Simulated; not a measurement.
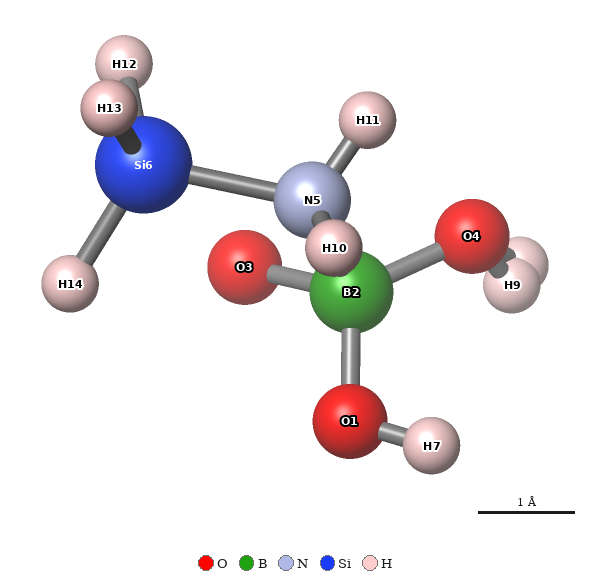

Fig. 1: The structure as given in the input (ball-and-stick view, seen at a tilt; atoms are numbered from 1 in the order of the input).

**BSiNH₈O₃: single-point calculation**

- system: BSiNH₈O₃
- method: RKS RPBE/def2-TZVP

Some settings of this run were made unusual or wrong on purpose. The geometry comes from this level: PBE0-D4/def2-TZVP.

### The input
```yaml
crystal:
  periodic: [false, false, false]
  atoms:
    - {symbol: O, position_ang: [-1.681442, 0.281479, -1.055402]}
    - {symbol: B, position_ang: [-0.941239, 0.235628, 0.155284]}
    - {symbol: O, position_ang: [-0.816094, -1.129013, 0.611933]}
    - {symbol: O, position_ang: [-1.223507, 1.222627, 1.161273]}
    - {symbol: N, position_ang: [0.681714, 0.620772, -0.239512]}
    - {symbol: Si, position_ang: [1.559814, -0.947516, -0.392034]}
    - {symbol: H, position_ang: [-1.993767, 1.169689, -1.231080]}
    - {symbol: H, position_ang: [-2.148009, 1.200718, 1.713503]}
    - {symbol: H, position_ang: [-2.148009, 1.200718, 1.413503]}
    - {symbol: H, position_ang: [0.710216, 1.168844, -1.093290]}
    - {symbol: H, position_ang: [1.052467, 1.204270, 0.505868]}
    - {symbol: H, position_ang: [1.838981, -1.493392, 0.950480]}
    - {symbol: H, position_ang: [2.875894, -0.576233, -0.993326]}
    - {symbol: H, position_ang: [0.858434, -1.833693, -1.334083]}
basis:
  gaussian: {orbitals: def2-TZVP}
hamiltonian: {xc: {name: RPBE}}
accuracy: high
```

Hardware: 4 threads of Arm Neoverse V1, 23 GiB of memory available, shared host.

Command:
```bash
dft run in.yaml --threads 4 --pin off --events-out ev --progress --plain --max-ram 11315MiB
```

### Output
```
Functional definition: RPBE
  name "RPBE"
  cite "Hammer, Hansen & Nørskov, Phys. Rev. B 59, 7413 (1999) doi:10.1103/PhysRevB.59.7413"
  cite "Perdew, Burke & Ernzerhof, Phys. Rev. Lett. 77, 3865 (1996) doi:10.1103/PhysRevLett.77.3865"
  parameter kappa = 0.804
  parameter beta = 0.06672455060314922
  exchange = rpbe_x(kappa = kappa, mu = beta*pi^2/3)
  correlation = pbe_c(beta = beta)
4483 factors; integrals over basis functions are off by at most 4.9e-9 eV
mean field evaluation 1: about -16278.5288 eV, gradient 1.1e2 eV
mean field evaluation 2: about -15989.1081 eV, gradient 2.6e2 eV
mean field evaluation 4: about -16296.7513 eV, gradient 2.4e1 eV
mean field evaluation 8: about -16275.7426 eV, gradient 8.2e1 eV
mean field evaluation 16: about -16299.0630 eV, gradient 2.1e-3 eV
mean field evaluation 32: about -16298.9081 eV, gradient 7.5e0 eV
mean field -16299.06302670 eV, -598.9795183295 hartree, gradient 2.1e-8 eV, S^2 0.000000; 2 other end points of the search recorded, 0 dependent functions left out
reference -16299.06303146 eV, -598.9795185043 hartree; 29, 29 occupied and 211, 211 virtual orbitals, 4483 factors
Total energy: -16299.06303146 eV, -598.9795185043 hartree
```

### What the run reported

| quantity | value |
| --- | --- |
| outcome | converged |
| total energy | −16299.0630 eV |
| SCF solution under orbital rotations | stable |
| wall time | 17 s (CPU time 63 s) |
| peak memory | 1.6 GiB |

### What went wrong

A setting was made wrong on purpose: two atoms are placed far too close. The program still converged, but the numbers can't be taken as results for the intended system.
